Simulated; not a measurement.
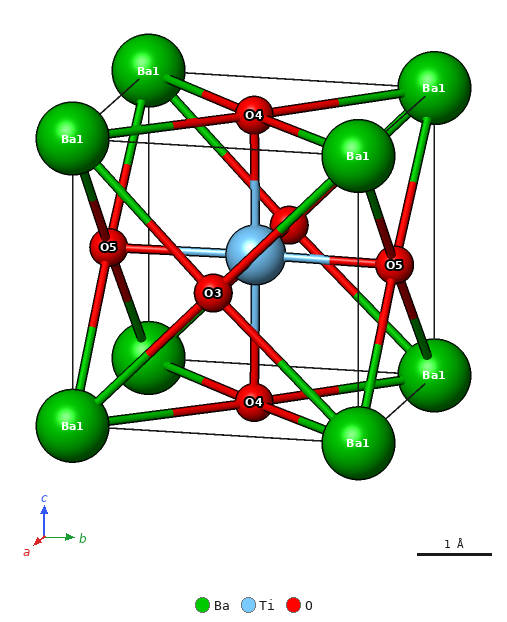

*The input geometry (ball-and-stick view of the cell of the calculation, seen slightly off an axis; atoms are numbered from 1 in the order of the input). An atom can appear more than once, as a periodic image.*

# BaTiO₃: single-point calculation (part 1 of 2)

BaTiO₃ (Amm2, 5 atoms in the cell), computed with DFT r2SCAN+U, scalar-relativistic, plane waves, PAW, Ueff = 1 eV on Ti d, spin-polarised.

The structure derives from an entry of the Crystallography Open Database. It belongs to a series of runs on one base structure; here: large parallel starting moments. Figures and captions count atoms from 1; the log counts them from 0 in places.

Input
```yaml
crystal:
  lattice:
    - [3.9841, 0.0, 0.0]
    - [0.0, 2.83705, 2.8458]
    - [0.0, -2.83705, 2.8458]
  atoms:
    - { symbol: Ba, position: [0.0, 0.0, 0.0] }
    - { symbol: Ti, position: [0.5, 0.5079, 0.5079], spin: 2.5 }
    - { symbol: O, position: [0.0, 0.4921, 0.4921] }
    - { symbol: O, position: [0.5, 0.50251, 0.99371] }
    - { symbol: O, position: [0.5, 0.99371, 0.50251] }
basis:
  ecutwfc: 500
kpoints:
  mp_grid: { grid: [8, 8, 8] }
hamiltonian:
  xc: r2scan
  hubbard: { sites: [{ species: Ti, l: d, u_eff: 1.0 }] }
scf:
  occupations: { method: gaussian, width: 0.05 }
output:
  forces: true
  stress: true
  eigenvalues: true
  populations: true
  write_density: true
  write_potential: true
  elf: true
  volumetric_format: npy
magnetization:
  spin_polarized: true
```

Run as:
```bash
dft run input.yaml --threads 1 --pin off --max-ram 2560MiB --backend cpu --events-out ev --progress --plain --runs-dir out
```

Log
```
Warning: where an SCF of this run starts from atoms to list the orders of its open shells, Ti (site 1, from 0) starts with 2.00 μB on its 3d shell, in the place of the 2.50 μB that the deck gives it: its open shells can hold no more by Hund's first rule. To start from spheres of the given moment, type scf.initial_density.shell_occupations: []
Ba: projections on atomic orbitals take those of the free atom [Kr 4d10] 5s2 5p6 6s2, of charge +0.00 (hamiltonian.pseudopotentials.projection_atoms); the dataset's partial waves leave at most 9.7e-6 of an orbital's norm unspanned inside its sphere
Ti: projections on atomic orbitals take those of the free atom [Ne] 3s2 3p6 3d2 4s2, of charge +0.00 (hamiltonian.pseudopotentials.projection_atoms); the dataset's partial waves leave at most 4.1e-7 of an orbital's norm unspanned inside its sphere
O: projections on atomic orbitals take those of the free atom [He] 2s2 2p4, of charge +0.00 (hamiltonian.pseudopotentials.projection_atoms); the dataset's partial waves leave at most 1.9e-8 of an orbital's norm unspanned inside its sphere
Engine: dft, aarch64-unknown-linux-gnu
Pseudopotentials: kind: paw
Pseudopotential: Ba, paw, valence charge 10, recommended cutoff 500 eV (meta_gga), Ba.paw
Pseudopotential: Ti, paw, valence charge 12, recommended cutoff 500 eV (meta_gga), Ti.paw
Pseudopotential: O, paw, valence charge 6, recommended cutoff 500 eV (meta_gga), O.paw
Functional definition: r2SCAN
  parameter k0 = 0.174
  parameter k1 = 0.065
  parameter a1 = 4.9479
  exchange = r2scan_x(k0 = k0, k1 = k1, a1 = a1)
  correlation = r2scan_c
Crystal: 5 atoms, lattice volume = 64.333 Å³
Basis set: ecut = 500 eV, 1639 PW (Γ), exchange–correlation on 120×120×120 points (64 copies of the dense FFT grid, shifted against one another)
Bands: 27, of which v1, the nominal top of the filled ones, is band 20 counted from 1 (19 counted from 0)
Symmetry: 4 space group operations
Space group: Amm2 (ITA 38), of the structure as read, at distance tolerance 4.0e-5 Å
Magnetic group: BNS 38.187 (UNI 285), of the structure as read, at distance tolerance 4.0e-5 Å
k-points: 105 of 512 (time reversal used)
Non-local potential: Ba, projectors of the file, l = 0: 3, l = 1: 2, l = 2: 2, l = 3: 2
Non-local potential: Ti, projectors of the file, l = 0: 3, l = 1: 2, l = 2: 3, l = 3: 1
Non-local potential: O, projectors of the file, l = 0: 2, l = 1: 2, l = 2: 1
PAW form: soft (Blöchl's): semilocal exchange-correlation on the pseudo side does not see the compensation charge
PAW frozen core: Ba, regenerated for the run's functional (the file was generated under x = pbe(κ = 0.804, μ = 0.2195149727645171), c = pbe(β = 0.06672455060314922))
PAW frozen core: Ti, regenerated for the run's functional (the file was generated under x = pbe(κ = 0.804, μ = 0.2195149727645171), c = pbe(β = 0.06672455060314922))
PAW frozen core: O, regenerated for the run's functional (the file was generated under x = pbe(κ = 0.804, μ = 0.2195149727645171), c = pbe(β = 0.06672455060314922))
PAW one-centre angular grid: Ba, 302 points (default); XC on 160 Gauss nodes
PAW one-centre angular grid: Ti, 590 points (default); XC on 160 Gauss nodes
PAW one-centre angular grid: O, 302 points (default); XC on 160 Gauss nodes
Initial density: superposition of atomic densities (chi_scale 0.1, normalization cell, long waves kept (reshape's long-wave potential 0.00 eV rms))
Starting moments: Σ|m| = 2.5 μB on 1 of 5 sites
Initial wavefunctions: pseudopotential atomic-orbital guess
Functional: x = r2scan, c = r2scan; τ floored in thin density (d = 2e-4 eV/Å³)
SCF iter   1: F=—  HF=-10181.270244 eV  |F-HF|=—  |Δ(HF+E_count)|=         —  Δρ=9.74e-2 (↑9.74e-2 ↓6.35e-2)  dr2=2.63e0  dr2_τ=2.01e-1  dr2_m=3.51e0  M=0.000 μB ∫|m|=0.664 μB  β_m=0.30  ethr=3.10e-3  ⟨swp⟩=7.9  Hψ=30948  notcnv=0
preconditioner: auto → Resta (q_TF=auto, 2.521 Å⁻¹)  ε∞=4.6  [insulator: Δε(μ)=2.122 eV  Ē_g=13.281 eV  σ=0.050 eV  W_gap=1.00  n_scr=18 (ndim 8)  ℏωp=25.4 eV  f_vac=0.000  D(μ)=0.00/eV (n_scr^D=0)  ε∞_Penn≈4.6]
spin=Collinear: Resta preconditioning applied to the charge; magnetization (m = ρ↑ − ρ↓) channel mixes plain (no charge-response kernel on spin).
SCF iter   2: F=—  HF=-10182.055958 eV  |F-HF|=—  |Δ(HF+E_count)|=   7.86e-1  Δρ=6.48e-2 (↑6.48e-2 ↓4.93e-2)  dr2=1.01e0  dr2_τ=3.71e-2  dr2_m=1.74e0  M=0.000 μB ∫|m|=0.665 μB  β_m=0.30  ethr=3.10e-3  ⟨swp⟩=2.6  Hψ=10616  notcnv=0  defer=499  κ⁻¹=1.0e0(r=1)
SCF iter   3: F=—  HF=-10182.427742 eV  |F-HF|=—  |Δ(HF+E_count)|=   3.72e-1  Δρ=4.25e-2 (↑3.59e-2 ↓4.25e-2)  dr2=1.86e-1  dr2_τ=2.10e-2  dr2_m=8.53e-1  M=0.000 μB ∫|m|=0.658 μB  β_m=0.30  ethr=2.53e-3  ⟨swp⟩=2.9  Hψ=12159  notcnv=0  defer=568  κ⁻¹=6.6e-3(r=2)
SCF iter   4: F=—  HF=-10182.732855 eV  |F-HF|=—  |Δ(HF+E_count)|=   3.05e-1  Δρ=3.95e-2 (↑3.95e-2 ↓2.45e-2)  dr2=4.66e-1  dr2_τ=1.84e-2  dr2_m=5.44e-1  M=0.000 μB ∫|m|=0.451 μB  β_m=0.30  ethr=4.66e-4  ⟨swp⟩=3.0  Hψ=11781  notcnv=0  defer=579  κ⁻¹=6.6e-4(r=3)
SCF iter   5: F=—  HF=-10182.768632 eV  |F-HF|=—  |Δ(HF+E_count)|=   3.58e-2  Δρ=2.37e-2 (↑2.37e-2 ↓2.08e-2)  dr2=4.29e-2  dr2_τ=6.36e-3  dr2_m=2.84e-1  M=0.000 μB ∫|m|=0.411 μB  β_m=0.30  ethr=4.66e-4  ⟨swp⟩=3.0  Hψ=10498  notcnv=0  defer=569  κ⁻¹=5.2e-4(r=4)
SCF iter   6: F=—  HF=-10182.832766 eV  |F-HF|=—  |Δ(HF+E_count)|=   6.41e-2  Δρ=1.65e-2 (↑1.63e-2 ↓1.65e-2)  dr2=9.09e-4  dr2_τ=3.03e-3  dr2_m=1.59e-1  M=0.000 μB ∫|m|=0.351 μB  β_m=0.30  ethr=1.07e-4  ⟨swp⟩=2.5  Hψ=8977  notcnv=0  defer=568  κ⁻¹=2.0e-5(r=5)
SCF iter   7: F=—  HF=-10182.872528 eV  |F-HF|=—  |Δ(HF+E_count)|=   3.98e-2  Δρ=1.26e-2 (↑1.26e-2 ↓1.26e-2)  dr2=3.90e-4  dr2_τ=1.68e-3  dr2_m=9.35e-2  M=0.000 μB ∫|m|=0.292 μB  β_m=0.30  ethr=2.27e-6  ⟨swp⟩=2.4  Hψ=10545  notcnv=0  defer=570
Mixer restart at iter 7: flushing history
spin-set hold released at iteration 7 (site moments contracting): the magnetisation degrees of freedom join the quasi-Newton model from the next iteration; the mixer history was flushed
SCF iter   8: F=—  HF=-10182.895532 eV  |F-HF|=—  |Δ(HF+E_count)|=   2.30e-2  Δρ=9.87e-3 (↑9.87e-3 ↓9.60e-3)  dr2=1.07e-4  dr2_τ=9.81e-4  dr2_m=5.59e-2  M=0.000 μB ∫|m|=0.244 μB  β_m=0.30  ethr=9.74e-7  ⟨swp⟩=2.3  Hψ=9777  notcnv=0  defer=570  κ⁻¹=1.0e0(r=1)
SCF iter   9: F=—  HF=-10182.930984 eV  |F-HF|=—  |Δ(HF+E_count)|=   3.55e-2  Δρ=2.17e-3 (↑2.17e-3 ↓2.07e-3)  dr2=3.82e-5  dr2_τ=6.45e-5  dr2_m=2.64e-3  M=0.000 μB ∫|m|=0.085 μB  β_m=0.30  ethr=2.67e-7  ⟨swp⟩=3.7  Hψ=14216  notcnv=0  defer=570  κ⁻¹=4.0e-3(r=2)
SCF iter  10: F=—  HF=-10182.932150 eV  |F-HF|=—  |Δ(HF+E_count)|=   1.17e-3  Δρ=1.64e-3 (↑1.64e-3 ↓1.53e-3)  dr2=1.07e-5  dr2_τ=3.30e-5  dr2_m=1.48e-3  M=0.000 μB ∫|m|=0.062 μB  β_m=0.30  ethr=9.55e-8  ⟨swp⟩=2.8  Hψ=10133  notcnv=0  defer=567  κ⁻¹=3.1e-3(r=3)
SCF iter  11: F=—  HF=-10182.933473 eV  |F-HF|=—  |Δ(HF+E_count)|=   1.32e-3  Δρ=3.43e-4 (↑1.85e-4 ↓3.43e-4)  dr2=1.80e-5  dr2_τ=1.86e-6  dr2_m=3.80e-5  M=0.000 μB ∫|m|=0.011 μB  β_m=0.30  ethr=2.68e-8  ⟨swp⟩=3.6  Hψ=12647  notcnv=0  defer=567  κ⁻¹=2.6e-4(r=4)
SCF iter  12: F=—  HF=-10182.933508 eV  |F-HF|=—  |Δ(HF+E_count)|=   3.51e-5  Δρ=1.78e-4 (↑8.76e-5 ↓1.78e-4)  dr2=5.71e-6  dr2_τ=4.38e-7  dr2_m=9.24e-6  M=0.000 μB ∫|m|=0.005 μB  β_m=0.30  ethr=2.68e-8  ⟨swp⟩=2.5  Hψ=8961  notcnv=0  defer=565  κ⁻¹=1.1e-4(r=5)
SCF iter  13: F=—  HF=-10182.933525 eV  |F-HF|=—  |Δ(HF+E_count)|=   1.68e-5  Δρ=5.15e-5 (↑5.15e-5 ↓4.50e-5)  dr2=1.71e-7  dr2_τ=4.15e-8  dr2_m=1.33e-6  M=0.000 μB ∫|m|=0.001 μB  β_m=0.30  ethr=1.43e-8  ⟨swp⟩=2.0  Hψ=8784  notcnv=0  defer=565  κ⁻¹=1.9e-6(r=6)
iter 14 did not close the SCF: its close was put off for a magnetic moment that had not settled (scf_convergence_deferred on its scf_iter line)
SCF iter  14: F=-10182.933528 eV  HF=-10182.933528 eV  |F-HF|=7.49e-8  |Δ(HF+E_count)|=   3.54e-6  Δρ=1.06e-5 (↑1.06e-5 ↓8.58e-6)  dr2=2.23e-8  dr2_τ=2.79e-9  dr2_m=4.86e-8  M=0.000 μB ∫|m|=0.000 μB  β_m=0.30  ethr=2.50e-10  ⟨swp⟩=16.0  Hψ=46013  notcnv=0  κ⁻¹=2.8e-7(r=7)
iter 15 did not close the SCF: its close was put off for a magnetic moment that had not settled (scf_convergence_deferred on its scf_iter line)
SCF iter  15: F=-10182.933528 eV  HF=-10182.933528 eV  |F-HF|=2.59e-8  |Δ(HF+E_count)|=   8.31e-8  Δρ=4.89e-6 (↑4.89e-6 ↓4.75e-6)  dr2=8.68e-10  dr2_τ=5.28e-10  dr2_m=1.34e-8  M=0.000 μB ∫|m|=0.000 μB  β_m=0.30  ethr=5.58e-11  ⟨swp⟩=5.1  Hψ=31157  notcnv=0  κ⁻¹=3.3e-8(r=8)
iter 16 did not close the SCF: its close was put off for a magnetic moment that had not settled (scf_convergence_deferred on its scf_iter line)
SCF iter  16: F=-10182.933528 eV  HF=-10182.933528 eV  |F-HF|=8.73e-11  |Δ(HF+E_count)|=   3.31e-8  Δρ=1.32e-6 (↑1.25e-6 ↓1.32e-6)  dr2=1.00e-9  dr2_τ=4.16e-11  dr2_m=7.63e-10  M=0.000 μB ∫|m|=0.000 μB  β_m=0.30  ethr=2.17e-12  ⟨swp⟩=4.8  Hψ=30256  notcnv=0  κ⁻¹=3.2e-8(r=8)
iter 17 did not close the SCF: its close was put off for a magnetic moment that had not settled (scf_convergence_deferred on its scf_iter line)
SCF iter  17: F=-10182.933528 eV  HF=-10182.933528 eV  |F-HF|=9.64e-11  |Δ(HF+E_count)|=   1.04e-9  Δρ=3.18e-7 (↑3.18e-7 ↓2.82e-7)  dr2=1.09e-11  dr2_τ=2.21e-12  dr2_m=4.88e-11  M=0.000 μB ∫|m|=0.000 μB  β_m=0.30  ethr=2.17e-12  ⟨swp⟩=4.5  Hψ=27881  notcnv=0  κ⁻¹=4.9e-8(r=8)
SCF iter  18: F=-10182.933528 eV  HF=-10182.933528 eV  |F-HF|=5.46e-11  |Δ(HF+E_count)|=  6.55e-11  Δρ=2.05e-7 (↑2.05e-7 ↓1.86e-7)  dr2=1.62e-12  dr2_τ=9.09e-13  dr2_m=2.17e-11  M=0.000 μB ∫|m|=0.000 μB  ethr=1.00e-12  ⟨swp⟩=4.0  Hψ=21301  notcnv=0
SCF 1 converged in 18 iterations: F = -10182.933528 eV  dr2 = 1.62e-12
  greatest PAW one-centre occupation: 0.999 electrons in one spin orbital (limit 2), on the Ti atom at site 1 (counted from 0), in its partial waves of l = 0
Symmetry: 1 space group operations
k-points: 260 of 512 (time reversal used)
Starting moments: Σ|m| = 2 μB on 1 of 5 sites
```

Time and hardware: the r2SCAN+U single point behind this (5 atoms in its input) needed 11 min on one thread of Arm Neoverse N1, with a peak memory of 1.3 GiB. The host was shared, so the time is rough. The program was a development build.
